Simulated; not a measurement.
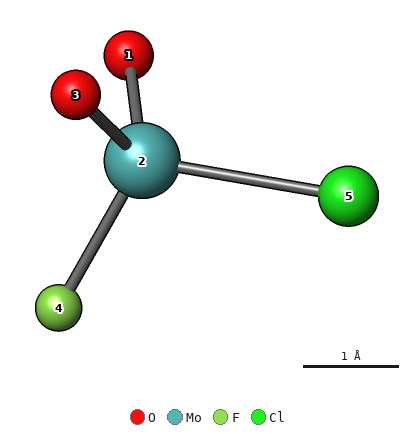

Fig. 1: The structure as given in the input (ball-and-stick view, seen at a tilt; atoms are numbered from 1 in the order of the input). Sticks mark near contacts. Bond lengths as drawn: Cl–Mo 2.24 Å, F–Mo 1.84 Å and Mo–O 1.66 Å.

# Single-point calculation of MoClO$_{2}$F

The run: single-point calculation of MoClO$_{2}$F, SMILES [O]=[Mo](=[O])([F])[Cl]. Method and program: RKS wB97X-V/def2-TZVPP.

The geometry comes from this level: PBE0-D4/def2-TZVP.

## Input
```yaml
crystal:
  periodic: [false, false, false]
  atoms:
    - {symbol: O, position_ang: [-0.550499, -0.162399, 1.591086]}
    - {symbol: Mo, position_ang: [0.006268, -0.103759, 0.025437]}
    - {symbol: O, position_ang: [1.496361, -0.841528, 0.023675]}
    - {symbol: F, position_ang: [-1.144242, -1.004011, -1.086958]}
    - {symbol: Cl, position_ang: [0.242013, 2.037996, -0.594639]}
basis:
  gaussian: {orbitals: def2-TZVPP}
hamiltonian: {xc: {name: wB97X-V}}
output: {orbitals: {seedname: orbitals}}
```

Run as:
```bash
dft run in.yaml --threads 4 --pin off --events-out ev --progress --plain --max-ram 10444MiB
```

## The program's output
```
Functional definition: wB97X-V
  name "wB97X-V"
  cite "Mardirossian & Head-Gordon, Phys. Chem. Chem. Phys. 16, 9904 (2014) doi:10.1039/C3CP54374A"
  cite "Becke, J. Chem. Phys. 107, 8554 (1997) doi:10.1063/1.475007"
  cite "Vydrov & Van Voorhis, J. Chem. Phys. 133, 244103 (2010) doi:10.1063/1.3521275"
  parameter omega = 0.3/bohr
  parameter cx = 0.167
  parameter cx1 = 0.603
  parameter cx2 = 1.194
  parameter css0 = 0.556
  parameter css1 = -0.257
  parameter cos0 = 1.219
  parameter cos1 = -1.850
  parameter b = 6.0
  parameter c = 0.01
  exchange = spin_sum(e_x_unif_sr(omega)*poly(b97_u_x, 1 - cx, cx1, cx2)) + cx*exact_x_sr(omega) + exact_x_lr(omega)
  correlation = spin_sum(e_c_pw_same_spin*poly(b97_u_same, css0, css1))
      + integral(e_c_pw_opposite_spin*poly(b97_u_opposite, cos0, cos1)) + vv10(b, c)
1110 factors; their error is unknown
192 factors; integrals over basis functions are off by at most 3.5e-5 eV
mean field evaluation 1: about -21176.2832 eV, gradient 9.8e1 eV
mean field evaluation 2: about -21056.0129 eV, gradient 2.9e2 eV
mean field evaluation 4: about -21192.3814 eV, gradient 1.6e1 eV
mean field evaluation 8: about -21192.7312 eV, gradient 6.0e-2 eV
mean field evaluation 16: about -21192.8183 eV, gradient 4.1e-4 eV
mean field -21192.81826076 eV, -778.8217060749 hartree, gradient 2.5e-5 eV, S^2 0.000000; 0 other end points of the search recorded, 0 dependent functions left out
reference -21192.81825816 eV, -778.8217059792 hartree; 28, 28 occupied and 163, 163 virtual orbitals, 1110 factors
Total energy: -21192.81825816 eV, -778.8217059792 hartree
```

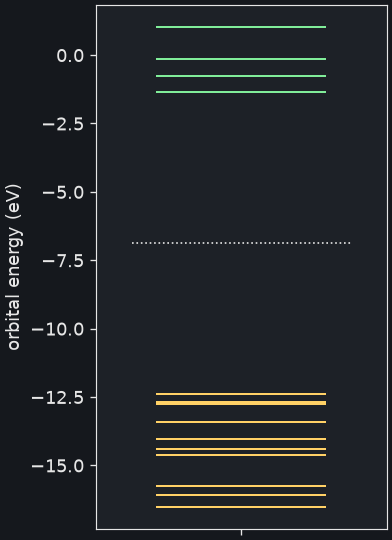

Fig. 2: Orbital energies near the frontier; the dotted line parts filled from empty levels, and levels within 0.02 eV of each other stand side by side. Highest filled −12.41 eV, lowest empty −1.34 eV, 11.07 eV apart.

## Results in brief

- outcome: converged
- total energy: −21192.8183 eV
- SCF solution under orbital rotations: stable
- HOMO: −12.41 eV
- LUMO: −1.34 eV
- hardware: 4 threads of Arm Neoverse V1, 23 GiB of memory available, shared host
- wall time: 6 s (CPU time 23 s)
- peak memory: 0.57 GiB
